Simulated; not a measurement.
# AlMo3H: what a guessed cell relaxes into, part 2 of 2

Aim: relax a trial structure of AlMo3H and see where it ends.

DFT PBE, scalar-relativistic, plane waves, PAW.

### Step 4. Relaxation on the finer mesh

The end of the coarse run is made exact in the group found at a tolerance of 0.06 Å and reduced to its primitive cell.

The input, input.yaml:

```yaml
crystal:
  lattice:
    - [4.5688591366, 0.0, 0.0]
    - [0.0, 4.5688591366, 0.0]
    - [0.0, 0.0, 4.5688591366]
  atoms:
    - { symbol: Al, position: [0.5, 0.5, 0.5] }
    - { symbol: H, position: [0.0, 0.0, 0.0] }
    - { symbol: Mo, position: [0.0, 0.5, 0.5] }
    - { symbol: Mo, position: [0.5, 0.0, 0.5] }
    - { symbol: Mo, position: [0.5, 0.5, 0.0] }
basis:
  ecutwfc: 420
kpoints:
  mp_grid: { grid: [8, 8, 8] }
hamiltonian:
  xc: pbe
scf:
  occupations: { method: gaussian, width: 0.1 }
output:
  forces: true
  stress: true
  eigenvalues: true
  write_density: true
  write_potential: true
  elf: true
  volumetric_format: npy
relax:
  adjacent_minimum: "off"
  f_tol: 0.01
  max_steps: 80
  cell: { stress_tol: 0.05 }
```

The run is started by

```bash
> dft run input.yaml --threads 1 --pin off --max-ram 2048MiB --backend cpu --events-out ev --progress --plain --runs-dir out
```

Standard output, cut to the lines that bear on the results:

```text
Warning: RAYON_NUM_THREADS=1 ignored (pool sized by the plan → 1); use --threads N
[...]
Pseudopotentials: kind: paw
Pseudopotential: Al, paw, valence charge 3, recommended cutoff 420 eV (normal), Al.paw
Pseudopotential: H, paw, valence charge 1, recommended cutoff 420 eV (normal), H.paw
Pseudopotential: Mo, paw, valence charge 14, recommended cutoff 420 eV (normal), Mo.paw
Functional definition: PBE
[...]
Crystal: 5 atoms, lattice volume = 95.373 Å³
Basis set: ecut = 420 eV, 1863 PW (Γ), exchange–correlation on 64×64×64 points (8 copies of the dense FFT grid, shifted against one another)
Bands: 28, of which v1, the nominal top of the filled ones, is band 23 counted from 1 (22 counted from 0)
Symmetry: 48 space group operations
Space group: Pm-3m (ITA 221), of the structure as read, at distance tolerance 4.6e-5 Å
k-points: 35 of 512
[...]
  atom   5  Mo     0.00000000     0.00000000     0.00000000
[...]
--- Stress (GPa, compression-positive) ---
        0.003464      -0.000000       0.000000
       -0.000000       0.003464      -0.000000
        0.000000       0.000000       0.003464
  P = ⅓ Tr σ = 0.0035 GPa (0.035 kbar)
--- Band table (eV; the first three rows and the last of 35) ---
[...]
--- Relaxed structure (2 steps of the walk, 2 accepted, 1 SCFs on fresh bases) ---
  F+E_penalty+E_count = -15409.39140692 eV   max|allowed force component| = 3.414e-29 eV/Å   (the final SCF, on the basis selected at the relaxed cell)
  cell:  # Å, volume = 95.4379 Å³
    - [4.569902926116251, 0.0, 0.0]
    - [0.0, 4.569902926116251, 0.0]
    - [0.0, 0.0, 4.569902926116251]
  atoms:
    - { symbol: Al, position: [0.5, 0.5, 0.5] }
    - { symbol: H, position: [9.893427385738432e-37, -3.7391941229039154e-38, -7.581301845520781e-38] }
    - { symbol: Mo, position: [-2.5248136462910846e-37, 0.5, 0.5] }
    - { symbol: Mo, position: [0.5, -1.3721813295060283e-39, 0.5] }
    - { symbol: Mo, position: [0.5, 0.5, 8.233087977036146e-39] }
```

It took 33 s on 1 thread of Arm Neoverse N1, shared host; peak memory 0.45 GiB.

The steps of the relaxation:

```
step  energy from step 1 (eV/cell)  largest force component (eV/Å)  pressure (GPa)  volume (Å³)
   1                        0.0000                          0.0000            0.07        95.37
   2                        0.0000                          0.0000            0.00        95.44
   3                        0.0000                          0.0000            0.00        95.44
```

Step 1 is the start. Step 3 repeats the geometry before it on a plane-wave basis chosen anew for that cell, so its energy need not be comparable with the rows above.

|  | before | after | change |
| --- | --- | --- | --- |
| a (Å) | 4.569 | 4.570 | 0.0 % |
| b (Å) | 4.569 | 4.570 | 0.0 % |
| c (Å) | 4.569 | 4.570 | 0.0 % |
| volume (Å³/atom) | 19.07 | 19.09 | +0.1 % |
| shortest distance (Å) | 2.284 | 2.285 | 0.0 % |
| space group (0.01 Å) | Pm-3m | Pm-3m | same |

The run keeps the 48 symmetry operations of the start, so it could not have lowered the symmetry.

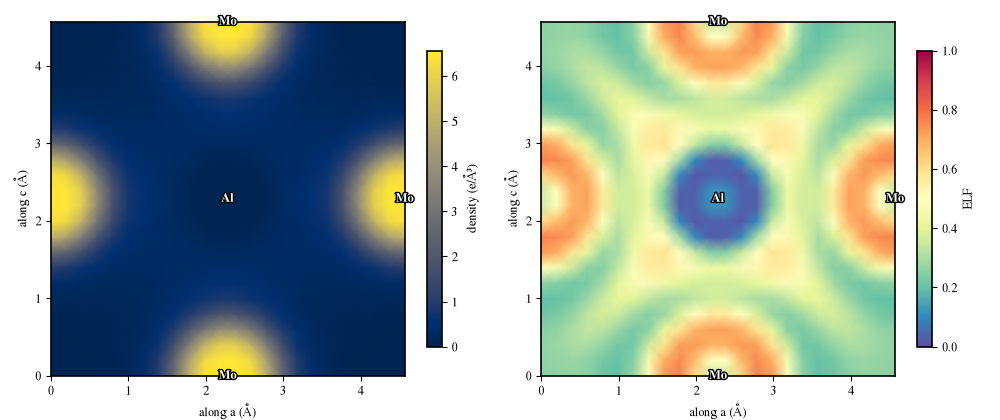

Density (left) and ELF (right) in a lattice plane of the grid's cell (edges 4.57 and 4.57 Å, at 0.500 of the third edge), which holds Al and Mo. Only atoms in the plane are labelled. Both are smooth fields of the valence electrons: close to the nuclei they are not physical.

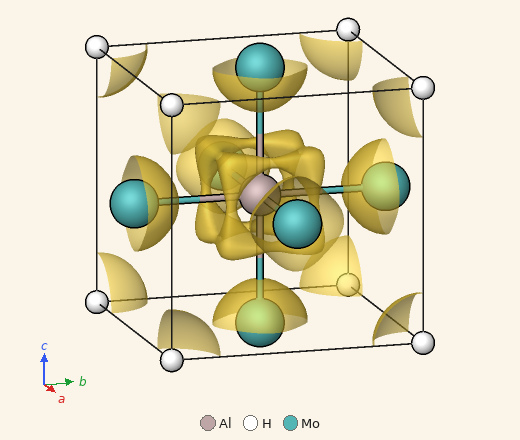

Surface of ELF = 0.58, drawn in one cell.

Maxima of ELF outside the ion cores: 1.00 at H; 0.64 beside Al, off the lines to its neighbours, 1.2 Å from Al.

### Step 5. Summary of results

What follows sums up all 2 parts. Changes of volume or cell count from the first structure of part 1.

```
                                                              quantity                                                                      value
                                symmetry at the end (tolerance 0.05 Å)                                                space group Pm-3m (No. 221)
                                                     conventional cell  a = 4.570 Å, b = 4.570 Å, c = 4.570 Å, α = 90.00°, β = 90.00°, γ = 90.00°
                                                                volume                                                              19.09 Å³/atom
energy over the elements (uncorrected; H, N, O, F and Cl as molecules)                                                              +2.41 eV/atom
                                                       gap on the mesh                                                               none (metal)
```

**Reading.** The space group Pm-3m (No. 221) is kept, and the volume per atom grows by 48.7 % from the first guess. With a positive formation energy it can't be a ground state. No finished test with a distortion of lower symmetry is shown, so the end may be a saddle point.
